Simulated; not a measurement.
# The AlP/GaP superlattice along [001]: levels across the interface, part 3 of 4

Aim: core levels and layer-resolved states across the AlP/GaP superlattice along [001].

DFT, PBE, plane-wave PAW, default files, scalar-relativistic.

So far: The structure; Relaxation; Bands by layer.

**3. Bands by layer (continued)**

Regions along c: AlP middle from 2.8 to 6.9 Å, GaP middle from 13.9 to 18.0 Å.

States with weight above 0.08 nearest the zero at M of the zone, within the window kept, -6.4 to 4.1 eV (levels that the program groups as degenerate share a row):

```tsv
E (eV)	weight, total	weight, AlP middle	weight, GaP middle
-2.48	2.00	0.40	0.32
-2.48	1.00	0.18	0.12
-2.47	1.00	0.24	0.19
1.44	1.00	0.21	0.06
1.48	1.00	0.35	0.12
1.97	2.00	0.30	0.41
2.48	1.00	0.15	0.05
2.55	1.00	0.07	0.06
2.58	1.00	0.31	0.39
2.64	1.00	0.12	0.28
```

States with weight above 0.08 nearest the zero at Γ of the zone, within the window kept, -6.4 to 4.1 eV (levels that the program groups as degenerate share a row):

```tsv
E (eV)	weight, total	weight, AlP middle	weight, GaP middle
-1.50	1.00	0.35	0.17
-1.49	1.00	0.09	0.13
-1.49	2.00	0.31	0.22
-1.48	2.00	0.46	0.47
-0.65	2.00	0.76	0.30
-0.58	2.00	0.12	0.24
-0.14	1.00	0.13	0.24
0.00	2.00	0.13	0.62
1.49	1.00	0.40	0.01
1.82	1.00	0.09	0.15
```

The largest force component on a free atom is 0.001 eV/Å, so the atoms are at rest for these settings too.

**4. Core levels by total-energy differences**

System of this step: AlGaP2. The cell holds 64 atoms: 16 Al, 32 P and 16 Ga. Its edges and angles: a = 7.708 Å, b = 7.708 Å, c = 22.215 Å, α = 90.0°, β = 90.0°, γ = 90.0°. It derives from AlP and GaP. How the cell was made: superlattice; lower half AlP; upper half GaP; 8 atomic planes a side; in-plane lattice 5.4505 Å as the cubic edge. The structure's axis is c.

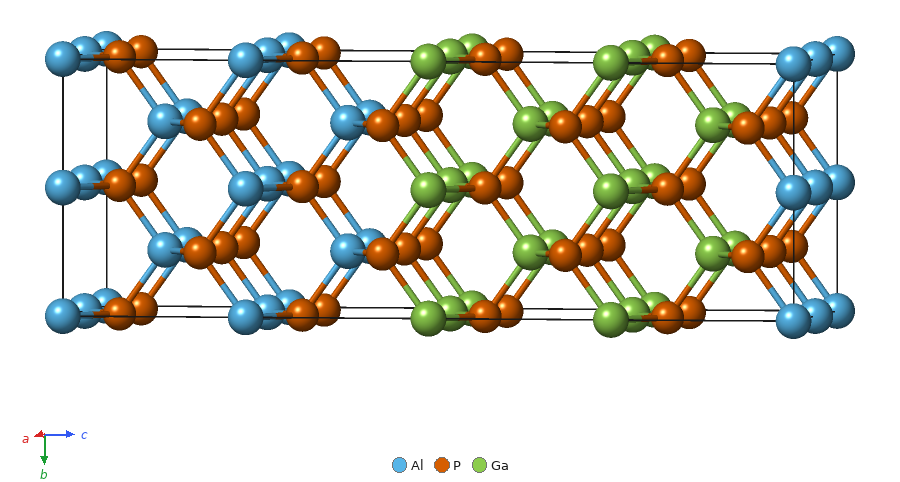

The cell of this step (aluminium blue, phosphorus orange, gallium green). Some periodic images of atoms are drawn too.

XPS shifts tell sites apart. Each chosen atom gets a core hole in a self-consistent pass of its own, in a cell repeated 2×2×1 to part the hole from its images.

input.yaml reads:

```yaml
crystal:
  lattice:
    - [7.7081710218, 0.0, 0.0]
    - [0.0, 7.7081710218, 0.0]
    - [0.0, 0.0, 22.2151901769]
  atoms:
    - { symbol: Al, position: [0.0, 0.0, -0.000168729] }
    - { symbol: Al, position: [0.0, 0.5, -0.000168729] }
    - { symbol: Al, position: [0.5, 0.0, -0.000168729] }
    - { symbol: Al, position: [0.5, 0.5, -0.000168729] }
    - { symbol: P, position: [0.25, 0.0, 0.0623818188] }
    - { symbol: P, position: [0.25, 0.5, 0.0623818188] }
    - { symbol: P, position: [0.75, 0.0, 0.0623818188] }
    - { symbol: P, position: [0.75, 0.5, 0.0623818188] }
    - { symbol: Al, position: [0.25, 0.25, 0.1249535394] }
    - { symbol: Al, position: [0.25, 0.75, 0.1249535394] }
    - { symbol: Al, position: [0.75, 0.25, 0.1249535394] }
    - { symbol: Al, position: [0.75, 0.75, 0.1249535394] }
    - { symbol: P_h, position: [0.0, 0.25, 0.187524078] }
    - { symbol: P, position: [0.0, 0.75, 0.187524078] }
    - { symbol: P, position: [0.5, 0.25, 0.187524078] }
    - { symbol: P, position: [0.5, 0.75, 0.187524078] }
    - { symbol: Al_h, position: [0.0, 0.0, 0.2500946167] }
    - { symbol: Al, position: [0.0, 0.5, 0.2500946167] }
    - { symbol: Al, position: [0.5, 0.0, 0.2500946167] }
    - { symbol: Al, position: [0.5, 0.5, 0.2500946167] }
    - { symbol: P, position: [0.25, 0.0, 0.3126663373] }
    - { symbol: P, position: [0.25, 0.5, 0.3126663373] }
    - { symbol: P, position: [0.75, 0.0, 0.3126663373] }
    - { symbol: P, position: [0.75, 0.5, 0.3126663373] }
    - { symbol: Al, position: [0.25, 0.25, 0.3752168851] }
    - { symbol: Al, position: [0.25, 0.75, 0.3752168851] }
    - { symbol: Al, position: [0.75, 0.25, 0.3752168851] }
    - { symbol: Al, position: [0.75, 0.75, 0.3752168851] }
    - { symbol: P, position: [0.0, 0.25, 0.4375184372] }
    - { symbol: P, position: [0.0, 0.75, 0.4375184372] }
    - { symbol: P, position: [0.5, 0.25, 0.4375184372] }
    - { symbol: P, position: [0.5, 0.75, 0.4375184372] }
    - { symbol: Ga, position: [0.0, 0.0, 0.5002204657] }
    - { symbol: Ga, position: [0.0, 0.5, 0.5002204657] }
    - { symbol: Ga, position: [0.5, 0.0, 0.5002204657] }
    - { symbol: Ga, position: [0.5, 0.5, 0.5002204657] }
    - { symbol: P, position: [0.25, 0.0, 0.5626656024] }
    - { symbol: P, position: [0.25, 0.5, 0.5626656024] }
    - { symbol: P, position: [0.75, 0.0, 0.5626656024] }
    - { symbol: P, position: [0.75, 0.5, 0.5626656024] }
    - { symbol: Ga, position: [0.25, 0.25, 0.6250853429] }
    - { symbol: Ga, position: [0.25, 0.75, 0.6250853429] }
    - { symbol: Ga, position: [0.75, 0.25, 0.6250853429] }
    - { symbol: Ga, position: [0.75, 0.75, 0.6250853429] }
    - { symbol: P_h, position: [0.0, 0.25, 0.687524078] }
    - { symbol: P, position: [0.0, 0.75, 0.687524078] }
    - { symbol: P, position: [0.5, 0.25, 0.687524078] }
    - { symbol: P, position: [0.5, 0.75, 0.687524078] }
    - { symbol: Ga_h, position: [0.0, 0.0, 0.7499628132] }
    - { symbol: Ga, position: [0.0, 0.5, 0.7499628132] }
    - { symbol: Ga, position: [0.5, 0.0, 0.7499628132] }
    - { symbol: Ga, position: [0.5, 0.5, 0.7499628132] }
    - { symbol: P, position: [0.25, 0.0, 0.8123825537] }
    - { symbol: P, position: [0.25, 0.5, 0.8123825537] }
    - { symbol: P, position: [0.75, 0.0, 0.8123825537] }
    - { symbol: P, position: [0.75, 0.5, 0.8123825537] }
    - { symbol: Ga, position: [0.25, 0.25, 0.8748276904] }
    - { symbol: Ga, position: [0.25, 0.75, 0.8748276904] }
    - { symbol: Ga, position: [0.75, 0.25, 0.8748276904] }
    - { symbol: Ga, position: [0.75, 0.75, 0.8748276904] }
    - { symbol: P, position: [0.0, 0.25, 0.9375297189] }
    - { symbol: P, position: [0.0, 0.75, 0.9375297189] }
    - { symbol: P, position: [0.5, 0.25, 0.9375297189] }
    - { symbol: P, position: [0.5, 0.75, 0.9375297189] }
kpoints:
  mp_grid: { grid: [4, 4, 2] }
scf:
  occupations: { method: fermi_dirac, width: 0.02 }
  n_extra_bands: 16
hamiltonian:
  xc: pbe
  pseudopotentials: { kind: paw }
output:
  forces: true
  core_levels:
    shells: { Al_h: "2p", Ga_h: "2p", P_h: "2p" }
    counted_from: conduction_bottom
    add_spin: false
```

On the command line:

```sh
dft run input.yaml --threads 8 --pin off --max-ram 12288MiB --backend cpu --events-out ev --progress --plain --runs-dir out
```

Numbers of over 12 decimals in the logs are rounded to 6 here.

Output:

```text
[...]
Crystal: 64 atoms, lattice volume = 1319.936 Å³
Basis set: ecut = 420 eV, 25775 PW (Γ), exchange–correlation on 108×108×300 points (8 copies of the dense FFT grid, shifted against one another)
Bands: 224, of which v1, the nominal top of the filled ones, is band 208 counted from 1 (207 counted from 0)
Symmetry: 2 space group operations
[...]
k-points: 18 of 32 (time reversal used)
[...]
SCF iter   1: F=—  HF=-93343.913598 eV  |F-HF|=—  |Δ(HF+E_count)|=         —  Δρ=1.38e-3  dr2=4.40e-2  ethr=1.77e-3  ⟨swp⟩=8.8  Hψ=19743  notcnv=0
[...]
SCF iter   8: F=-93343.873168 eV  HF=-93343.873168 eV  |F-HF|=5.03e-9  |Δ(HF+E_count)|=   5.21e-7  Δρ=1.29e-6  dr2=4.46e-8  ethr=2.40e-11  ⟨swp⟩=10.3  Hψ=19457  notcnv=0
SCF 1 converged in 8 iterations: F = -93343.873168 eV  dr2 = 4.46e-8
[...]
── core hole 1/4: 2p of P_h 12 ──
── 2p of P_h 12: 129.547 eV over the cell without the hole, in 16 iterations ──
── core hole 2/4: 2p of Al_h 16 ──
── 2p of Al_h 16: 74.324 eV over the cell without the hole, in 15 iterations ──
── core hole 3/4: 2p of P_h 44 ──
── 2p of P_h 44: 129.865 eV over the cell without the hole, in 15 iterations ──
── core hole 4/4: 2p of Ga_h 48 ──
── 2p of Ga_h 48: 1122.477 eV over the cell without the hole, in 17 iterations ──
SCF converged after 8 iterations
Free energy (F): -93343.873168 eV
[...]
Internal energy: -93343.873168 eV  (E = F + TS)
E sigma→0 (E₀):  -93343.873168 eV
Fermi energy:    6.702791 eV
[...]
--- Forces (eV/Å), atoms counted from 1 ---
  atom   1  Al       0.00000000     0.00000000     0.00119989
  atom   2  Al       0.00000000     0.00000009     0.00120025
  atom   3  Al       0.00000000    -0.00000013     0.00120015
  atom   4  Al       0.00000000     0.00000018     0.00120065
  atom   5  P        0.00000044     0.00000013     0.00033904
  atom   6  P        0.00000032    -0.00000004     0.00033925
  atom   7  P       -0.00000044     0.00000013     0.00033904
  atom   8  P       -0.00000032    -0.00000004     0.00033925
  atom   9  Al       0.00000013     0.00000012    -0.00026510
  atom  10  Al       0.00000020    -0.00000018    -0.00026494
  atom  11  Al      -0.00000013     0.00000012    -0.00026510
  atom  12  Al      -0.00000020    -0.00000018    -0.00026494
  atom  13  P_h      0.00000000    -0.00000010     0.00000380
  atom  14  P        0.00000000    -0.00000000     0.00000344
  atom  15  P        0.00000000     0.00000015     0.00000321
  atom  16  P        0.00000000    -0.00000021     0.00000306
  atom  17  Al_h     0.00000000     0.00000027     0.00026373
  atom  18  Al       0.00000000    -0.00000017     0.00026379
  atom  19  Al       0.00000000     0.00000011     0.00026382
  atom  20  Al       0.00000000    -0.00000003     0.00026371
  atom  21  P       -0.00000006     0.00000059    -0.00034218
  atom  22  P       -0.00000002    -0.00000046    -0.00034226
  atom  23  P        0.00000006     0.00000059    -0.00034218
  atom  24  P        0.00000002    -0.00000046    -0.00034226
  atom  25  Al       0.00000004    -0.00000002    -0.00119966
  atom  26  Al       0.00000010    -0.00000002    -0.00119910
  atom  27  Al      -0.00000004    -0.00000002    -0.00119966
  atom  28  Al      -0.00000010    -0.00000002    -0.00119910
  atom  29  P        0.00000000     0.00000007     0.00058124
  atom  30  P        0.00000000    -0.00000011     0.00058185
  atom  31  P        0.00000000    -0.00000001     0.00058146
  atom  32  P        0.00000000    -0.00000000     0.00058158
  atom  33  Ga       0.00000000    -0.00000001    -0.00056010
  atom  34  Ga       0.00000000     0.00000006    -0.00056011
  atom  35  Ga       0.00000000    -0.00000006    -0.00056026
  atom  36  Ga       0.00000000     0.00000011    -0.00056027
  atom  37  P       -0.00000017     0.00000012    -0.00047856
  atom  38  P       -0.00000018    -0.00000014    -0.00047862
  atom  39  P        0.00000017     0.00000012    -0.00047856
  atom  40  P        0.00000018    -0.00000014    -0.00047862
  atom  41  Ga      -0.00000005    -0.00000024     0.00017268
  atom  42  Ga      -0.00000012     0.00000019     0.00017299
[...]
atom  45  P_h      0.00000000    -0.00000021    -0.00000030
[...]
atom  49  Ga_h     0.00000000    -0.00000002    -0.00017259
[...]
atom  53  P       -0.00000007     0.00000022     0.00047822
  atom  54  P       -0.00000011    -0.00000022     0.00047792
  atom  55  P        0.00000007     0.00000022     0.00047822
  atom  56  P        0.00000011    -0.00000022     0.00047792
  atom  57  Ga      -0.00000022    -0.00000009     0.00056025
  atom  58  Ga      -0.00000008     0.00000001     0.00056059
  atom  59  Ga       0.00000022    -0.00000009     0.00056025
  atom  60  Ga       0.00000008     0.00000001     0.00056059
  atom  61  P        0.00000000    -0.00000041    -0.00058141
  atom  62  P        0.00000000     0.00000033    -0.00058118
  atom  63  P        0.00000000    -0.00000064    -0.00058115
  atom  64  P        0.00000000     0.00000052    -0.00058101
  max |Σ_I F_I| component: 5.05e-7 eV/Å
--- Band table (eV; the first three rows and the last of 18) ---
  k-point 0: bands = [... 204 lower, 5.3965, 5.8330, 5.9748, 5.9748, 7.4163, 7.4531, 7.4648, 7.7989, ... 12 higher]
  k-point 1: bands = [... 204 lower, 5.6285, 5.6285, 5.9173, 5.9173, 7.4650, 7.5549, 7.6192, 7.8105, ... 12 higher]
  k-point 2: bands = [... 204 lower, 5.4815, 5.5116, 5.6131, 5.9365, 7.7648, 7.7726, 7.8261, 8.1697, ... 12 higher]
  k-point 17: bands = [... 204 lower, 4.9635, 4.9635, 4.9635, 4.9635, 8.5838, 8.5838, 8.5838, 8.5838, ... 12 higher]
--- Core levels from the conduction bottom, as differences alone (as output.core_levels.counted_from types it; a hole's nearest image at 7.7 Å) ---
  the holes have no spin, as output.core_levels.add_spin types it
  atom         alike  shell      binding/eV   shift/eV difference/eV images/eV   SCF
  P_h 12           1     2p               –     +0.000       129.547         –    16
  Al_h 16          1     2p               –     +0.000        74.324         –    15
  P_h 44           1     2p               –     +0.318       129.865         –    15
  Ga_h 48          1     2p               –     +0.000      1122.477         –    17
  the dataset of P_h with a 2p hole: scattering error 0.002 eV (0.000 eV in the local channel); free atom: scalar-relativistic, large and small components
  the two lines of P_h's 2p: 2p1/2 +0.581 eV and 2p3/2 -0.291 eV off its levels, 1 : 2 in strength
  the dataset of Al_h with a 2p hole: scattering error 0.001 eV (0.004 eV in the local channel); free atom: scalar-relativistic, large and small components
  the two lines of Al_h's 2p: 2p1/2 +0.276 eV and 2p3/2 -0.138 eV off its levels, 1 : 2 in strength
  the dataset of Ga_h with a 2p hole: scattering error 0.006 eV; free atom: scalar-relativistic, large and small components
  the two lines of Ga_h's 2p: 2p1/2 +18.051 eV and 2p3/2 -9.026 eV off its levels, 1 : 2 in strength
```

Run time: 7.5 min. Hardware: 8 threads of AMD EPYC 9B14 (Zen 4), shared host; peak memory 9.4 GiB.

This step gave:

| Quantity | Value |
| --- | --- |
| free energy | -93343.8732 eV |
| Fermi energy | 6.703 eV |
| symmetry operations | 2 |
| gap on the k-mesh | 1.441 eV |

Each level is the free energy with the hole less that without it. The electron stays in the lowest empty state, so these are excitation energies, not binding energies. The hole's nearest image is 7.7 Å away, and the holes carry no spin, so absolute levels are rough.

```tsv
atom	region	shell	level (eV)	shift (eV)	potential at nucleus, shift (V)	j lines (eV)	doubts
P13	AlP middle	2p	129.55	-0.32	-0.56	130.13 / 129.26	-
Al17	AlP middle	2p	74.32	-	+0.00	74.60 / 74.19	-
P45	GaP middle	2p	129.86	+0.00	+0.00	130.45 / 129.57	-
Ga49	GaP middle	2p	1122.48	-	+0.00	1140.53 / 1113.45	-
```

Levels of p, d and f shells are means over their two j lines, weighted by degeneracy; the splitting comes from the atom's own solve. Shifts count from the last listed atom of each element. With the electron kept in the cell, its attraction to the hole differs by site and enters these shifts. A higher potential at the nucleus binds core electrons more tightly, so that column is a rough initial-state shift.

The P 2p lines of the listed atoms alone (other atoms of the cell aren't counted), as Gaussians 0.5 eV wide, no depth weighting. The intensity by P 2p level; read off at these points:

```tsv
P 2p level (eV)	intensity (%)
128.250	8.9e-4
128.500	0.118
128.750	3.90
129.000	33.6
129.250	86.7
129.422	100.0
129.500	96.8
129.750	58.2
130.000	40.1
130.250	50.0
130.281	50.2
130.500	39.1
130.750	12.3
131.000	1.11
131.250	0.0258
131.500	1.5e-4
```

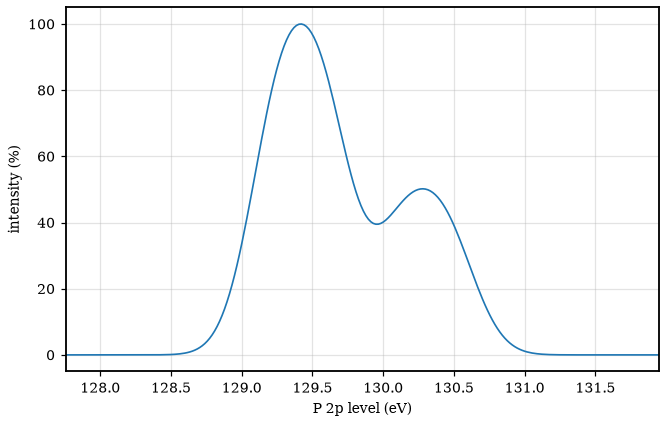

Intensity against P 2p level.

**5. An end member: AlP**

System of this step: AlP. Symmetry: F-43m, No. 216, cubic system. The conventional cell has a = 5.451 Å, b = 5.451 Å, c = 5.451 Å, α = 90.00°, β = 90.00°, γ = 90.00°. Al has 4 P at 2.36 Å nearest. Nearest to P lie 4 Al at 2.36 Å. Farther neighbours are not listed.

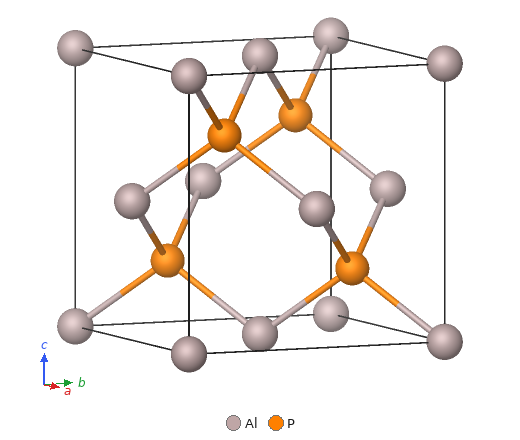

The cell of this step (aluminium light grey, phosphorus orange). Bonds to atoms that aren't drawn are left out. Some periodic images of atoms are drawn too.

The pure end member fixes one end of the scale.

input.yaml reads:

```yaml
crystal:
  lattice:
    - [3.8540855109, 0.0, 0.0]
    - [0.0, 3.8540855109, 0.0]
    - [0.0, 0.0, 5.45155]
  atoms:
    - { symbol: Al, position: [0.0, 0.0, 0.0] }
    - { symbol: P, position: [0.5, 0.0, 0.25] }
    - { symbol: Al, position: [0.5, 0.5, 0.5] }
    - { symbol: P, position: [0.0, 0.5, 0.75] }
kpoints:
  mp_grid: { grid: [8, 8, 6] }
scf:
  occupations: { method: fermi_dirac, width: 0.02 }
  n_extra_bands: 8
hamiltonian:
  xc: pbe
  pseudopotentials: { kind: paw }
output:
  forces: true
  stress: true
  write_potential: true
  volumetric_format: []
  dos:
    projected: true
    de: 0.05
    e_range: [-30, 12]
    nscf_kmesh: { grid: [12, 12, 8] }
```

Output:

```text
[...]
Crystal: 4 atoms, lattice volume = 80.977 Å³
Basis set: ecut = 420 eV, 1539 PW (Γ), exchange–correlation on 54×54×80 points (8 copies of the dense FFT grid, shifted against one another)
Bands: 16, of which v1, the nominal top of the filled ones, is band 8 counted from 1 (7 counted from 0)
Symmetry: 16 space group operations
[...]
k-points: 60 of 384 (time reversal used)
[...]
SCF iter   1: F=—  HF=-2588.867098 eV  |F-HF|=—  |Δ(HF+E_count)|=         —  Δρ=1.28e-3  dr2=2.24e-3  ethr=1.77e-3  ⟨swp⟩=7.7  Hψ=7197  notcnv=0  defer=2
[...]
SCF iter   6: F=-2588.866488 eV  HF=-2588.866488 eV  |F-HF|=2.82e-11  |Δ(HF+E_count)|=   1.30e-9  Δρ=2.66e-7  dr2=7.99e-11  ethr=4.00e-11  ⟨swp⟩=11.5  Hψ=7085  notcnv=0
SCF 1 converged in 6 iterations: F = -2588.866488 eV  dr2 = 7.99e-11
[...]
SCF converged after 6 iterations
Free energy (F): -2588.866488 eV
[...]
Internal energy: -2588.866488 eV  (E = F + TS)
E sigma→0 (E₀):  -2588.866488 eV
Fermi energy:    5.881821 eV
[...]
--- Stress (GPa, compression-positive) ---
        2.755627       0.000000      -0.000000
        0.000000       2.755627      -0.000000
        0.000000      -0.000000       2.729220
  P = ⅓ Tr σ = 2.7468 GPa (27.468 kbar)
--- Band table (eV; the first three rows and the last of 60) ---
  k-point 0: bands = [... 4 lower, 2.9848, 5.0922, 5.0932, 5.0932, 6.6654, 7.5627, 8.4437, 9.6637, ... 4 higher]
  k-point 1: bands = [... 4 lower, 3.0804, 4.5186, 4.8609, 4.8609, 6.8405, 7.7356, 9.0439, 9.3635, ... 4 higher]
  k-point 2: bands = [... 4 lower, 3.3607, 3.3993, 4.3458, 4.3458, 7.3129, 8.2815, 8.6939, 9.8123, ... 4 higher]
  k-point 59: bands = [... 4 lower, 1.9071, 1.9071, 2.2689, 2.2689, 9.4119, 9.4119, 11.0558, 11.0558, ... 4 higher]
```

The job ended after 2.1 s (8 threads; peak memory 0.54 GiB).

Numbers from this step:

```yaml
free_energy: -2588.8665 eV
fermi_energy: 5.882 eV
symmetry_operations: 16
pressure: 2.747 GPa
gap_on_the_k_mesh: 1.571 eV
share_of_occupied_states_in_no_projected_shell: 0.0075 of the occupied states in the window
```

This run's widths, added to any smearing of the DOS itself: Gaussian 0.3 eV, Lorentzian 0.1 eV plus 0.08 an eV of depth. Intensity against binding energy, zero at the valence-band maximum; values in % of the maximum within 13 eV:

```tsv
binding energy (eV)	21.2 eV	150 eV	400 eV	1486.7 eV	9251.7 eV
0	14.6	14.3	14.3	6.40	1.75
2	90.7	93.2	93.7	43.9	14.4
4	30.6	34.1	38.7	26.7	17.5
6	7.49	8.79	10.4	7.84	5.63
8	2.63	7.05	10.2	11.5	11.2
10	14.2	48.5	72.8	86.2	85.9
12	-	5.76	8.62	10.1	9.92
```

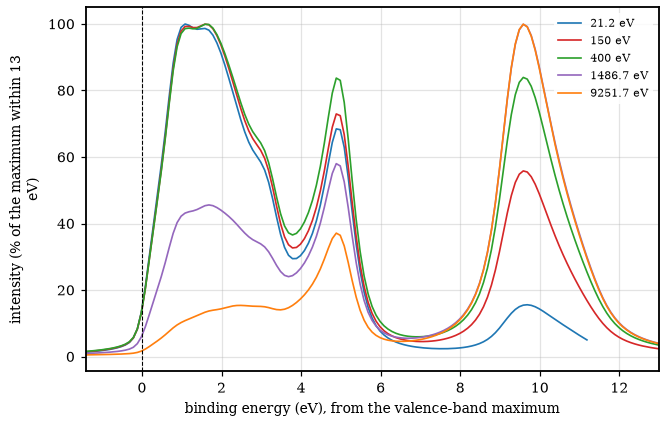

Intensity, plotted against binding energy.

Maxima picked by a test of local sharpness, so broad peaks and shoulders can be missing; peaks within 0.45 eV of a curve's cut are left out. Valence peaks, by row:

```tsv
photon energy (eV)	binding energy (eV)	height (% of the maximum within 13 eV)	main shell	its share (%)
21.2	9.659	15.59	P 3s	55.37
21.2	4.909	69.01	P 3p	79.84
21.2	1.109	100	P 3p	95.5
150	9.609	55.89	P 3s	79.16
150	4.909	73.46	P 3p	68.96
150	1.609	100	P 3p	85.34
150	1.109	99.36	P 3p	88.37
400	9.609	84.03	P 3s	84.74
400	4.909	84.29	P 3p	59.55
400	1.609	100	P 3p	84.57
1487	9.609	100	P 3s	90.98
1487	4.909	58.34	Al 3s	48.1
1487	1.659	45.59	P 3p	76.14
9252	9.609	100	P 3s	93.88
9252	4.909	37.27	Al 3s	66.56
```

From the valence-band maximum. Table of planar mean, electrostatic potential by z:

```tsv
z (Å)	planar mean, electrostatic potential (eV)
0.00	-1.17
0.41	-1.56
0.82	-3.03
1.23	-5.44
1.64	-4.83
2.04	-2.31
2.45	-1.36
2.86	-1.22
3.27	-1.84
3.68	-3.94
4.09	-5.66
4.50	-3.94
4.91	-1.84
5.32	-1.22
```

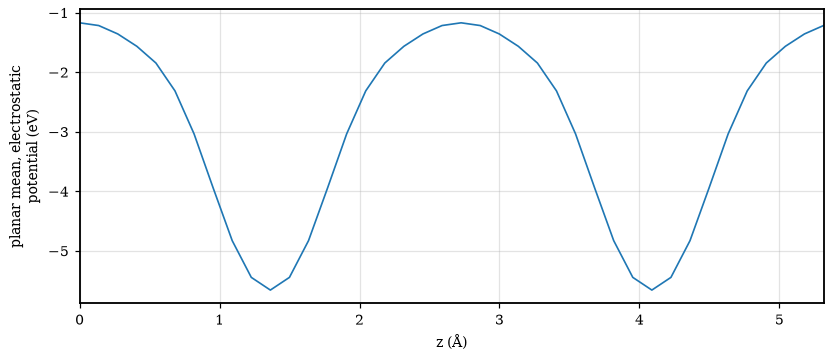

Planar mean, electrostatic potential, plotted against z.

The spectra weight each projected shell by its atomic cross section (Dirac–Hartree–Slater) and angular factor, for unpolarised light with the analyser at 90° from the beam. Broadening, on top of any smearing of the DOS itself: a Gaussian of 0.3 eV and a Lorentzian of 0.1 eV plus 0.08 times the binding energy (full widths), Fermi edge at 300 K. Curves are cut 10 eV under the photon energy, above any shell that the free atom's threshold puts out of reach, or at the lower edge of the window: 11.2 eV at 21.2 eV, 13 eV at 150 eV, 13 eV at 400 eV, 13 eV at 1486.7 eV and 13 eV at 9251.7 eV. Dipole terms alone, which is rough above 3 keV; no background, satellites or final-state effects.

Share of each shell in the spectrum's area (%), by photon energy:

```tsv
shell	21.2 eV	150 eV	400 eV	1486.7 eV	9251.7 eV
Al 3s	7.0	7.4	10.2	15.6	18.8
Al 3p	4.2	9.4	6.9	3.1	0.6
P 3s	5.4	22.3	30.9	52.7	74.2
P 3p	83.3	61.0	52.1	28.7	6.4
```

Cross sections used, in Mb an electron:

```tsv
shell	21.2 eV	150 eV	400 eV	1486.7 eV	9251.7 eV
Al 3s	0.15	0.028	0.0054	3.5e-4	2.9e-6
Al 3p	0.070	0.018	0.0019	4.0e-5	5.9e-8
P 3s	0.075	0.054	0.010	7.5e-4	7.2e-6
P 3p	0.40	0.052	0.0063	1.6e-4	2.9e-7
```

(Part 3 of 4 ends here.)

[Logs are printed without paths, hosts, clocks, repeated set-up lines and the standing remarks that a program may print on its own settings, such as how far it seeks lower states.]

[Hosts, paths, dates, database ids (printed as entryN), source tags and the programs' standing remarks are cut or masked in the printed files.]

[Maps of the electrostatic potential energy from the program leave out the sawtooth potential of an applied field or a dipole correction, so their vacuum need not be flat; work functions include it.]
